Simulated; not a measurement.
# C: rattled cells

This session takes C and sets out to compute energies and forces of randomly disturbed cells.

A COD entry behind a cell of this session may itself be a prediction, so a difference from it is no test against experiment.

Computed with an electronic-structure code (DFT r2SCAN, scalar-relativistic, plane waves, PAW, unless a step's input says otherwise).

## (1) The starting structure

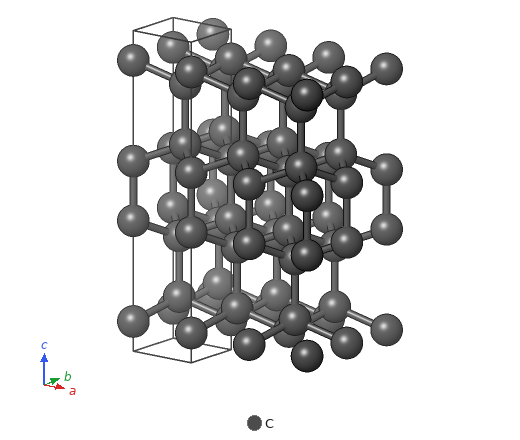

Start, viewed slightly off an axis; carbon dark grey. 3×2×1 cells are drawn. Atoms on the faces are drawn again on the opposite ones.

Coordinates:

```
CELL_PARAMETERS angstrom
2.50984 0.00000 0.00000
-1.25492 2.17358 0.00000
0.00000 0.00000 8.28032
ATOMIC_POSITIONS crystal
C 0.00000 0.00000 0.09293
C 0.00000 0.00000 0.59293
C 0.00000 0.00000 0.40707
C 0.00000 0.00000 0.90707
C 0.33333 0.66667 0.15550
C 0.66667 0.33333 0.65550
C 0.33333 0.66667 0.34450
C 0.66667 0.33333 0.84450
```

It is the result of an earlier relaxation at this level (volume 5.65 Å³/atom; gap on the mesh: 4.80 eV).

## (2) Zero of energy

Reference values: F = -2012.3620 eV; pressure 0.00 GPa; largest force 0.002 eV/Å; gap on the mesh 4.80 eV. It was computed beforehand with the settings of the runs below.

## (3) The scan: rattled cells

All atoms are moved at random with no net shift, in some cells together with a random strain.

## (4) At rms move = 0.366 Å

input.yaml reads:

```yaml
crystal:
  lattice:
    - [2.4904576617, -0.054240797, 0.0798002238]
    - [-1.2922027389, 2.1446395651, 0.0115589868]
    - [0.2632724949, 0.1960346868, 8.3222410996]
  atoms:
    - { symbol: C, position: [0.1042688015, 0.1043974546, 0.1031114036] }
    - { symbol: C, position: [-0.0559771842, -0.0391931747, 0.5756013665] }
    - { symbol: C, position: [-0.1280734268, -0.2142261524, 0.4338036658] }
    - { symbol: C, position: [0.0853240115, -0.1468219541, 0.9028678756] }
    - { symbol: C, position: [0.2915006542, 0.6398830673, 0.1600202537] }
    - { symbol: C, position: [0.7790467152, 0.4254368791, 0.6353756151] }
    - { symbol: C, position: [0.306316518, 0.8677571451, 0.3398822479] }
    - { symbol: C, position: [0.6175939106, 0.3627667351, 0.8493375717] }
basis:
  ecutwfc: 500
kpoints:
  mp_grid: { grid: [12, 12, 4] }
hamiltonian:
  xc: r2scan
scf:
  occupations: { method: gaussian, width: 0.05 }
output:
  forces: true
  stress: true
  eigenvalues: true
  write_density: true
  write_potential: true
  elf: true
  volumetric_format: npy
```

Run with:

```bash
dft run input.yaml --threads 2 --pin off --max-ram 5120MiB --backend cpu --events-out ev --progress --plain --runs-dir out
```

Output:

```text
Warning: RAYON_NUM_THREADS=2 ignored (pool sized by the plan → 2); use --threads N
Engine: dft, aarch64-unknown-linux-gnu
Pseudopotentials: kind: paw
Pseudopotential: C, paw, valence charge 4, recommended cutoff 500 eV (meta_gga), C.paw
Functional definition: r2SCAN
  parameter k0 = 0.174
  parameter k1 = 0.065
  parameter a1 = 4.9479
  exchange = r2scan_x(k0 = k0, k1 = k1, a1 = a1)
  correlation = r2scan_c
Crystal: 8 atoms, lattice volume = 43.796 Å³
Basis set: ecut = 500 eV, 1129 PW (Γ), exchange–correlation on 80×80×256 points (64 copies of the dense FFT grid, shifted against one another)
Bands: 24, of which v1, the nominal top of the filled ones, is band 16 counted from 1 (15 counted from 0)
Symmetry: 1 space group operations
Space group: P1 (ITA 1), of the structure as read, at distance tolerance 3.5e-5 Å
k-points: 292 of 576 (time reversal used)
Non-local potential: C, projectors of the file, l = 0: 2, l = 1: 2, l = 2: 1
PAW form: soft (Blöchl's): semilocal exchange-correlation on the pseudo side does not see the compensation charge
PAW frozen core: C, regenerated for the run's functional (the file was generated under x = pbe(κ = 0.804, μ = 0.2195149727645171), c = pbe(β = 0.06672455060314922))
PAW one-centre angular grid: C, 302 points (default); XC on 239 of its mesh's 2573 points in the sphere
Initial density: superposition of atomic densities (neutral atoms: chi_scale 0, normalization atom), corrected by the library's trained network
Initial wavefunctions: pseudopotential atomic-orbital guess
Functional: x = r2scan, c = r2scan; τ floored in thin density (d = 2e-4 eV/Å³)
SCF iter   1: F=—  HF=-1996.279588 eV  |F-HF|=—  |Δ(HF+E_count)|=         —  Δρ=2.24e-2  dr2=5.07e-1  dr2_τ=2.31e0  ethr=1.77e-3  ⟨swp⟩=6.3  Hψ=37922  notcnv=0  defer=148
preconditioner: auto → none  [metal: Δε(μ)=0.016 eV  Ē_g=16.419 eV  σ=0.050 eV  W_gap=0.17  n_scr=6 (ndim 8)  ℏωp=31.7 eV  f_vac=0.000  D(μ)=1.17/eV (n_scr^D=4)  sad-step TF]
SCF iter   2: F=—  HF=-1996.400246 eV  |F-HF|=—  |Δ(HF+E_count)|=   1.21e-1  Δρ=1.21e-2  dr2=1.21e-1  dr2_τ=3.79e-3  ethr=1.59e-3  ⟨swp⟩=2.0  Hψ=10892  notcnv=0  defer=764
SCF iter   3: F=—  HF=-1996.396380 eV  |F-HF|=—  |Δ(HF+E_count)|=   3.87e-3  Δρ=7.12e-3  dr2=7.54e-2  dr2_τ=2.88e-3  ethr=3.77e-4  ⟨swp⟩=2.3  Hψ=10885  notcnv=0  defer=764
SCF iter   4: F=—  HF=-1996.398588 eV  |F-HF|=—  |Δ(HF+E_count)|=   2.21e-3  Δρ=6.31e-3  dr2=1.19e-1  dr2_τ=2.10e-3  ethr=2.36e-4  ⟨swp⟩=2.2  Hψ=11312  notcnv=0  defer=770
SCF iter   5: F=—  HF=-1996.386497 eV  |F-HF|=—  |Δ(HF+E_count)|=   1.21e-2  Δρ=2.15e-3  dr2=1.24e-2  dr2_τ=1.67e-4  ethr=2.36e-4  ⟨swp⟩=1.9  Hψ=8393  notcnv=0  defer=768
SCF iter   6: F=—  HF=-1996.385159 eV  |F-HF|=—  |Δ(HF+E_count)|=   1.34e-3  Δρ=8.12e-4  dr2=8.62e-4  dr2_τ=1.92e-5  ethr=3.88e-5  ⟨swp⟩=1.6  Hψ=6712  notcnv=0  defer=765
SCF iter   7: F=—  HF=-1996.385124 eV  |F-HF|=—  |Δ(HF+E_count)|=   3.54e-5  Δρ=3.35e-4  dr2=1.41e-4  dr2_τ=6.65e-6  ethr=2.69e-6  ⟨swp⟩=2.2  Hψ=8302  notcnv=0  defer=765
SCF iter   8: F=—  HF=-1996.385117 eV  |F-HF|=—  |Δ(HF+E_count)|=   6.51e-6  Δρ=1.84e-4  dr2=2.20e-5  dr2_τ=1.01e-6  ethr=4.40e-7  ⟨swp⟩=2.2  Hψ=8502  notcnv=0  defer=765
SCF iter   9: F=—  HF=-1996.385116 eV  |F-HF|=—  |Δ(HF+E_count)|=   1.00e-6  Δρ=8.24e-5  dr2=1.72e-6  dr2_τ=9.19e-8  ethr=6.86e-8  ⟨swp⟩=1.3  Hψ=7331  notcnv=0  defer=765
SCF iter  10: F=—  HF=-1996.385117 eV  |F-HF|=—  |Δ(HF+E_count)|=   5.26e-7  Δρ=3.46e-5  dr2=5.46e-7  dr2_τ=2.28e-8  ethr=5.39e-9  ⟨swp⟩=2.6  Hψ=10602  notcnv=0  defer=762
SCF iter  11: F=-1996.385117 eV  HF=-1996.385117 eV  |F-HF|=1.98e-9  |Δ(HF+E_count)|=   3.64e-8  Δρ=6.36e-6  dr2=6.10e-9  dr2_τ=1.53e-9  ethr=3.13e-10  ⟨swp⟩=13.0  Hψ=51703  notcnv=0
SCF 1 converged in 11 iterations: F = -1996.385117 eV  dr2 = 6.10e-9
SCF converged after 11 iterations
Free energy (F): -1996.385117 eV
Harris-Foulkes:  -1996.385117 eV  (|F-HF|=1.98e-9)
Internal energy: -1996.384245 eV  (E = F + TS)
E sigma→0 (E₀):  -1996.384681 eV
Entropy (-TS):   -0.000872 eV (-0.109 meV/atom)
Fermi energy:    15.009359 eV
--- Per-component energies (eV) ---
  E_band       = 123.324595
  E_kinetic    = 768.150326
  E_local      = -577.185278  (includes V_loc(G=0)·N_el)
  E_nonlocal   = 226.784922
  E_hartree    = 135.708198
  E_xc         = -388.587966
  E_vxc        = -538.194103  (∫ρ·V_xc dr)
  E_paw        = -809.423353  (= ΣΔE_a)
  E_vpaw       = -56.768677  (= ΣTr[D̂ρ^β])
  E_aug_tail   = 0.000036  (compensation charges beyond the density's cutoff)
  E_vtau       = 29.120710  (kinetic-family band-sum trace: ∫τ·v_τ [+ j·A + Jᵃ·Aᵃ] dr)
  E_ewald      = -1351.632941
  E_core_change = -0.198190  (= ΣΔE_core)
  E_smearing   = -0.000872  (= −TS)
  E_closure    = -0.000000  (closes the sum)
  Σ components = -1996.385117   (vs F -1996.385117, Δ=0.00e0)
--- Forces (eV/Å), atoms counted from 1 ---
  atom   1  C     -1.28904360   -14.57127647    -4.59540915
  atom   2  C     -0.56389826    10.49274986     7.07043804
  atom   3  C     -8.71878788     0.80324752    -8.84567675
  atom   4  C     -1.43581991     4.72286619     5.85544373
  atom   5  C      0.39779603    14.25588493     4.66878283
  atom   6  C     -0.72520748   -10.56121829     8.41903152
  atom   7  C     10.90799100    -3.74134803    -4.64965066
  atom   8  C      1.42698329    -1.40085144    -7.92294895
  max |Σ_I F_I| component: 5.43e-5 eV/Å
--- Stress (GPa, compression-positive) ---
       85.861914      16.438596     -10.605905
       16.438602     135.597051     -31.991276
      -10.605898     -31.991272      94.057919
  P = ⅓ Tr σ = 105.1723 GPa (1051.723 kbar)
--- Band table (eV; the first three rows and the last of 292) ---
  k-point 0: bands = ["-10.4761", "-8.5254", "-7.2362", "-4.0586", "-0.6600", "4.6980", "5.9182", "6.4241", "7.0415", "8.9194", "10.5743", "13.6026", "13.8413", "15.0717", "15.3799", "16.3530", "17.0494", "17.3183", "17.6454", "19.5633", "20.1063", "21.9651", "23.0556", "23.9798"]
  k-point 1: bands = ["-10.4554", "-8.6998", "-6.8677", "-4.5411", "0.0280", "3.4757", "6.3707", "6.7836", "7.0558", "9.0103", "10.8274", "13.4263", "13.8052", "14.6731", "15.2175", "16.3149", "17.0083", "17.3446", "18.1327", "19.5634", "20.1214", "22.0430", "23.0639", "23.8461"]
  k-point 2: bands = ["-10.4332", "-8.8366", "-6.4205", "-5.0847", "1.0784", "2.2064", "6.3841", "7.0120", "7.2364", "9.1100", "11.2941", "12.9348", "13.7720", "14.3373", "15.2292", "16.2857", "16.9868", "17.3679", "18.4739", "19.5646", "20.1374", "22.1431", "23.0821", "23.6830"]
  k-point 291: bands = ["-6.2461", "-3.7821", "-3.1025", "-2.2790", "-1.2501", "-0.1617", "2.3578", "2.9001", "4.7096", "5.2358", "6.5591", "7.1388", "9.5494", "11.0361", "11.8235", "12.9377", "14.6618", "16.9806", "17.2522", "18.2941", "19.9315", "22.3537", "22.9963", "24.6719"]
```

Wall time 42 s (2 threads of Arm Neoverse V2, shared host); peak memory 0.68 GiB.

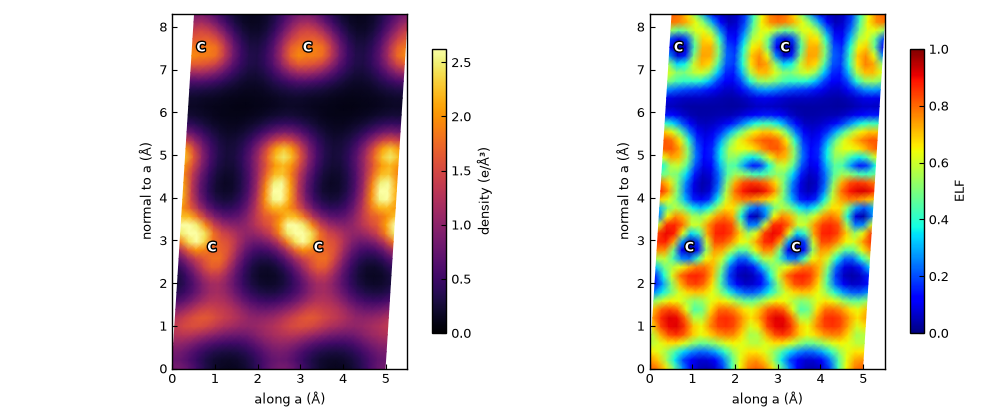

Density (left) and ELF (right) in a lattice plane of the grid's cell (edges 2.49 and 8.33 Å, at 0.853 of the third edge), which holds C. Only atoms in the plane are labelled; the density scale stops at 2.62 e/Å³. Both are smooth fields of the valence electrons: close to the nuclei they are not physical.

Outside the cores ELF peaks at 0.93 on the C–C line, 0.6 Å from C; 0.91 between the atoms, 0.6 Å from C.

## (5) Point rms move = 0.306 Å

input.yaml reads:

```yaml
crystal:
  lattice:
    - [2.5098396887, 0.0, 0.0]
    - [-1.2549198443, 2.1735849298, 0.0]
    - [0.0, 0.0, 8.280324606]
  atoms:
    - { symbol: C, position: [0.1817967588, 0.1344964328, 0.1006791451] }
    - { symbol: C, position: [-0.100428903, -0.1295166193, 0.5810346915] }
    - { symbol: C, position: [-0.0116521949, 0.0060851454, 0.4252940123] }
    - { symbol: C, position: [-0.1119873094, -0.0557058738, 0.9151746437] }
    - { symbol: C, position: [0.2958884957, 0.7573057882, 0.1266100984] }
    - { symbol: C, position: [0.6962544183, 0.2172781892, 0.6254656505] }
    - { symbol: C, position: [0.371536329, 0.6955345289, 0.3517240682] }
    - { symbol: C, position: [0.6785924055, 0.3745224086, 0.8740176902] }
basis:
  ecutwfc: 500
kpoints:
  mp_grid: { grid: [12, 12, 4] }
hamiltonian:
  xc: r2scan
scf:
  occupations: { method: gaussian, width: 0.05 }
output:
  forces: true
  stress: true
  eigenvalues: true
```

Run with:

```bash
dft run input.yaml --threads 2 --pin off --max-ram 5120MiB --backend cpu --events-out ev --progress --plain --runs-dir out
```

Output:

```text
Warning: RAYON_NUM_THREADS=2 ignored (pool sized by the plan → 2); use --threads N
[... 9 set-up lines as earlier in the session ...]
Crystal: 8 atoms, lattice volume = 45.172 Å³
Basis set: ecut = 500 eV, 1165 PW (Γ), exchange–correlation on 80×80×256 points (64 copies of the dense FFT grid, shifted against one another)
Bands: 24, of which v1, the nominal top of the filled ones, is band 16 counted from 1 (15 counted from 0)
[... 1 set-up line as earlier in the session ...]
Space group: P1 (ITA 1), of the structure as read, at distance tolerance 3.6e-5 Å
k-points: 292 of 576 (time reversal used)
[... 7 set-up lines as earlier in the session ...]
SCF iter   1: F=—  HF=-1998.309855 eV  |F-HF|=—  |Δ(HF+E_count)|=         —  Δρ=2.26e-2  dr2=7.08e-1  dr2_τ=2.13e0  ethr=1.77e-3  ⟨swp⟩=6.2  Hψ=38169  notcnv=0  defer=58
preconditioner: auto → none  [metal: Δε(μ)=0.033 eV  Ē_g=16.600 eV  σ=0.050 eV  W_gap=0.35  n_scr=6 (ndim 8)  ℏωp=31.3 eV  f_vac=0.000  D(μ)=0.48/eV (n_scr^D=2)  sad-step TF]
SCF iter   2: F=—  HF=-1998.430575 eV  |F-HF|=—  |Δ(HF+E_count)|=   1.21e-1  Δρ=1.27e-2  dr2=2.49e-1  dr2_τ=2.94e-3  ethr=1.77e-3  ⟨swp⟩=2.0  Hψ=10966  notcnv=0  defer=708
SCF iter   3: F=—  HF=-1998.446230 eV  |F-HF|=—  |Δ(HF+E_count)|=   1.57e-2  Δρ=1.13e-2  dr2=3.85e-1  dr2_τ=5.70e-3  ethr=7.77e-4  ⟨swp⟩=3.2  Hψ=11183  notcnv=0  defer=416
automatic band count: iteration 3 solves 23 bands in place of 24: the levels show a gap, and the empty bands left out lie too high to hold charge; the band table lists the bands solved (type scf.n_extra_bands for more)
SCF iter   4: F=—  HF=-1998.406766 eV  |F-HF|=—  |Δ(HF+E_count)|=   3.95e-2  Δρ=2.74e-3  dr2=5.60e-3  dr2_τ=9.69e-4  ethr=7.77e-4  ⟨swp⟩=5.8  Hψ=22781  notcnv=0  defer=552
automatic band count: iteration 4 solves 24 bands in place of 23: the levels no longer show a gap clear of their residuals, so the SCF keeps every band
SCF iter   5: F=—  HF=-1998.405672 eV  |F-HF|=—  |Δ(HF+E_count)|=   1.09e-3  Δρ=1.80e-3  dr2=6.19e-3  dr2_τ=2.22e-4  ethr=1.75e-5  ⟨swp⟩=2.2  Hψ=12107  notcnv=0  defer=670
SCF iter   6: F=—  HF=-1998.405188 eV  |F-HF|=—  |Δ(HF+E_count)|=   4.85e-4  Δρ=1.44e-3  dr2=3.20e-3  dr2_τ=9.68e-5  ethr=1.75e-5  ⟨swp⟩=2.1  Hψ=8003  notcnv=0  defer=670
SCF iter   7: F=—  HF=-1998.404870 eV  |F-HF|=—  |Δ(HF+E_count)|=   3.18e-4  Δρ=6.11e-4  dr2=5.41e-4  dr2_τ=4.60e-6  ethr=1.00e-5  ⟨swp⟩=1.2  Hψ=6394  notcnv=0  defer=670
SCF iter   8: F=—  HF=-1998.404817 eV  |F-HF|=—  |Δ(HF+E_count)|=   5.28e-5  Δρ=2.09e-4  dr2=4.94e-5  dr2_τ=5.36e-7  ethr=1.69e-6  ⟨swp⟩=1.4  Hψ=6531  notcnv=0  defer=670
SCF iter   9: F=—  HF=-1998.404814 eV  |F-HF|=—  |Δ(HF+E_count)|=   3.44e-6  Δρ=4.33e-5  dr2=5.84e-7  dr2_τ=1.15e-7  ethr=1.54e-7  ⟨swp⟩=2.2  Hψ=8586  notcnv=0  defer=670
SCF iter  10: F=—  HF=-1998.404814 eV  |F-HF|=—  |Δ(HF+E_count)|=   5.61e-8  Δρ=1.59e-5  dr2=2.53e-7  dr2_τ=7.11e-9  ethr=1.83e-9  ⟨swp⟩=2.3  Hψ=10721  notcnv=0  defer=670
SCF iter  11: F=-1998.404814 eV  HF=-1998.404814 eV  |F-HF|=5.03e-9  |Δ(HF+E_count)|=   1.23e-8  Δρ=5.50e-6  dr2=1.05e-8  dr2_τ=4.09e-10  ethr=3.13e-10  ⟨swp⟩=8.7  Hψ=37979  notcnv=0
SCF 1 converged in 11 iterations: F = -1998.404814 eV  dr2 = 1.05e-8
SCF converged after 11 iterations
Free energy (F): -1998.404814 eV
Harris-Foulkes:  -1998.404814 eV  (|F-HF|=5.03e-9)
Internal energy: -1998.404302 eV  (E = F + TS)
E sigma→0 (E₀):  -1998.404558 eV
Entropy (-TS):   -0.000511 eV (-0.064 meV/atom)
Fermi energy:    14.545392 eV
--- Per-component energies (eV) ---
  E_band       = 109.564277
  E_kinetic    = 758.395434
  E_local      = -609.998677  (includes V_loc(G=0)·N_el)
  E_nonlocal   = 222.976087
  E_hartree    = 149.965819
  E_xc         = -386.347238
  E_vxc        = -534.931232  (∫ρ·V_xc dr)
  E_paw        = -808.501395  (= ΣΔE_a)
  E_vpaw       = -55.705040  (= ΣTr[D̂ρ^β])
  E_aug_tail   = 0.000038  (compensation charges beyond the density's cutoff)
  E_vtau       = 28.895671  (kinetic-family band-sum trace: ∫τ·v_τ [+ j·A + Jᵃ·Aᵃ] dr)
  E_ewald      = -1324.696180
  E_core_change = -0.198190  (= ΣΔE_core)
  E_smearing   = -0.000511  (= −TS)
  E_closure    = -0.000000  (closes the sum)
  Σ components = -1998.404814   (vs F -1998.404814, Δ=0.00e0)
--- Forces (eV/Å), atoms counted from 1 ---
  atom   1  C    -15.47448092    10.84978047    -7.23586094
  atom   2  C     10.35227313    -3.93148470     3.97397812
  atom   3  C      3.16145226     0.89621755   -12.96962571
  atom   4  C      4.33474066    10.35498017     0.74289202
  atom   5  C     14.45990585   -13.46820474    12.74712421
  atom   6  C    -11.44690530     5.89739446     8.64317281
  atom   7  C     -3.36811887    -0.79334763     0.37765577
  atom   8  C     -2.01883500    -9.80539271    -6.27935658
  max |Σ_I F_I| component: 5.71e-5 eV/Å
--- Stress (GPa, compression-positive) ---
       93.492510     -23.618505      -5.042819
      -23.618511      57.359681       0.976041
       -5.042821       0.976041      80.240498
  P = ⅓ Tr σ = 77.0309 GPa (770.309 kbar)
--- Band table (eV; the first three rows and the last of 292) ---
  k-point 0: bands = ["-10.4889", "-9.7743", "-6.6266", "-4.0805", "0.0044", "4.3592", "4.9437", "6.3673", "6.9989", "8.7611", "10.4302", "12.9556", "13.1884", "13.9296", "14.6970", "15.3759", "16.2135", "16.4748", "16.9790", "17.7769", "19.1764", "21.9789", "22.3574", "22.6440"]
  k-point 1: bands = ["-10.4345", "-9.8736", "-6.3783", "-4.4897", "0.6353", "3.7057", "4.6805", "6.4238", "7.0315", "9.5686", "10.4449", "12.8876", "13.1675", "13.6763", "14.6175", "15.2531", "15.7156", "16.4391", "17.4756", "17.8591", "19.3441", "21.9467", "22.2667", "22.6652"]
  k-point 2: bands = ["-10.3565", "-9.9937", "-6.0119", "-4.9866", "1.7375", "2.4690", "4.6373", "6.4433", "7.0463", "10.3095", "10.6871", "12.5287", "13.1271", "13.3834", "14.5225", "15.1384", "15.5917", "16.4406", "17.6053", "17.9814", "19.5493", "21.8975", "22.1886", "22.6809"]
  k-point 291: bands = ["-5.4911", "-5.0218", "-3.2437", "-2.9664", "-1.3827", "-0.2178", "0.4731", "2.0068", "5.5612", "6.5414", "6.9865", "7.8180", "8.6438", "9.2750", "10.3555", "11.2041", "15.1857", "16.9579", "17.6365", "18.5205", "18.9635", "20.7943", "21.6367", "24.2237"]
```

It took 34 s on 2 threads of Arm Neoverse V2, shared host; peak memory 0.69 GiB.

## (6) At rms move = 0.050 Å

input.yaml reads:

```yaml
crystal:
  lattice:
    - [2.5098396887, 0.0, 0.0]
    - [-1.2549198443, 2.1735849298, 0.0]
    - [0.0, 0.0, 8.280324606]
  atoms:
    - { symbol: C, position: [0.0091816883, 0.0219994681, 0.0947246244] }
    - { symbol: C, position: [0.0143708584, -0.0034055223, 0.5864235584] }
    - { symbol: C, position: [-0.0106232781, -0.0127595914, 0.4080982186] }
    - { symbol: C, position: [0.0051614725, -0.0091609865, 0.9091200293] }
    - { symbol: C, position: [0.3516747819, 0.6700889948, 0.1541224348] }
    - { symbol: C, position: [0.65388947, 0.342535873, 0.6590701633] }
    - { symbol: C, position: [0.3133910808, 0.661554448, 0.3393178344] }
    - { symbol: C, position: [0.6629539261, 0.3291473162, 0.8491231367] }
basis:
  ecutwfc: 500
kpoints:
  mp_grid: { grid: [12, 12, 4] }
hamiltonian:
  xc: r2scan
scf:
  occupations: { method: gaussian, width: 0.05 }
output:
  forces: true
  stress: true
  eigenvalues: true
```

Run with:

```bash
dft run input.yaml --threads 2 --pin off --max-ram 5120MiB --backend cpu --events-out ev --progress --plain --runs-dir out
```

Output:

```text
[... 32 lines left out ...]
SCF 1 converged in 7 iterations: F = -2011.887350 eV  dr2 = 8.88e-8
SCF converged after 7 iterations
Free energy (F): -2011.887350 eV
Harris-Foulkes:  -2011.887350 eV  (|F-HF|=3.66e-8)
Internal energy: -2011.887350 eV  (E = F + TS)
E sigma→0 (E₀):  -2011.887350 eV
Fermi energy:    16.277124 eV
--- Per-component energies (eV) ---
  E_band       = 122.583337
  E_kinetic    = 738.097891
  E_local      = -487.263781  (includes V_loc(G=0)·N_el)
  E_nonlocal   = 210.629454
  E_hartree    = 108.087238
  E_xc         = -383.784019
  E_vxc        = -530.382338  (∫ρ·V_xc dr)
  E_paw        = -805.864778  (= ΣΔE_a)
  E_vpaw       = -52.679873  (= ΣTr[D̂ρ^β])
  E_aug_tail   = 0.000035  (compensation charges beyond the density's cutoff)
  E_vtau       = 28.007703  (kinetic-family band-sum trace: ∫τ·v_τ [+ j·A + Jᵃ·Aᵃ] dr)
  E_ewald      = -1391.591199
  E_core_change = -0.198190  (= ΣΔE_core)
  E_smearing   = -0.000000  (= −TS)
  E_closure    = -0.000000  (closes the sum)
  Σ components = -2011.887350   (vs F -2011.887350, Δ=0.00e0)
--- Forces (eV/Å), atoms counted from 1 ---
  atom   1  C      1.51615373    -1.80080380    -1.00051338
  atom   2  C     -2.37772491     0.37388069     3.59913021
  atom   3  C     -0.67305548     0.66986780    -2.29778476
  atom   4  C     -1.11977007     0.78753041     0.36603778
  atom   5  C     -1.88763090     1.17582801     0.73524631
  atom   6  C      2.32230256    -0.66331631    -2.02867133
  atom   7  C      1.59861139    -0.40391937     1.96764308
  atom   8  C      0.62112490    -0.13905938    -1.34105550
  max |Σ_I F_I| component: 3.24e-5 eV/Å
--- Stress (GPa, compression-positive) ---
        1.576697       0.121538      -0.672849
        0.121538       1.860606       0.577843
       -0.672844       0.577840       1.568878
  P = ⅓ Tr σ = 1.6687 GPa (16.687 kbar)
--- Band table (eV; the first three rows and the last of 292) ---
  k-point 0: bands = ["-9.4378", "-7.7219", "-7.4858", "-3.4417", "-0.8897", "5.9571", "6.2506", "9.8842", "10.6418", "11.0092", "11.5714", "11.6249", "12.2913", "13.1298", "13.5171", "14.4319", "18.3894", "19.1839", "19.4701", "20.2188", "21.3114", "21.3695", "21.6755"]
  k-point 1: bands = ["-9.3404", "-8.3601", "-6.6337", "-4.2140", "0.0732", "3.9235", "8.3004", "9.9312", "10.6714", "10.8051", "11.3965", "11.8596", "12.1121", "12.9121", "13.3746", "14.2434", "18.6404", "19.3896", "19.6961", "20.0872", "20.9621", "21.3776", "21.5561"]
  k-point 2: bands = ["-9.1642", "-8.7519", "-5.6579", "-5.2838", "1.7751", "1.9672", "9.9727", "10.0462", "10.5764", "10.7099", "10.8942", "11.2784", "12.1453", "13.0939", "13.1964", "14.0028", "19.1240", "19.3127", "19.7230", "20.4427", "20.5513", "21.0836", "21.6095"]
  k-point 291: bands = ["-3.7591", "-3.4713", "-2.1573", "-1.6714", "0.3936", "0.7521", "1.3102", "1.7988", "6.1217", "6.1964", "6.6949", "7.3257", "8.1304", "8.6392", "9.2381", "10.0272", "18.3765", "18.8800", "20.3679", "20.8917", "21.2282", "21.7547", "23.0700"]
```

Wall time 25 s (2 threads of Arm Neoverse V2, shared host); peak memory 0.69 GiB.

(Part 1 of 2 ends here.)
